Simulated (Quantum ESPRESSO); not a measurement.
# MgSiP₂ seen along its three axes

MgSiP₂ (space group I4̄2d, No. 122), a = 5.734 Å and c = 10.068 Å. The picture shows the structure after relaxing cell and atoms with PBEsol in Quantum ESPRESSO.

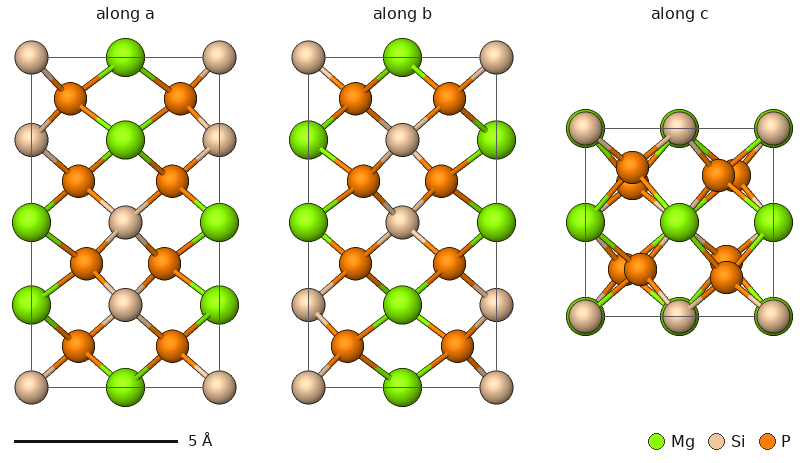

Down c the outline of the cell is a square, 5.73 Å on a side. The other two views show the cell's height c = 10.07 Å.

Atoms that lie behind one another merge in such a view: the 31 balls drawn show at 23 places down a, 23 places down b and 17 places down c.

Measured cost: 6.3 min on 8 MPI ranks of Arm Neoverse V1, shared host (Quantum ESPRESSO's pw.x, cell relaxation, PBEsol, MgSiP2, 8 atoms, k-mesh 6×6×6, cutoff 612.3 eV).

[This study's Quantum ESPRESSO runs used version 7.5.]
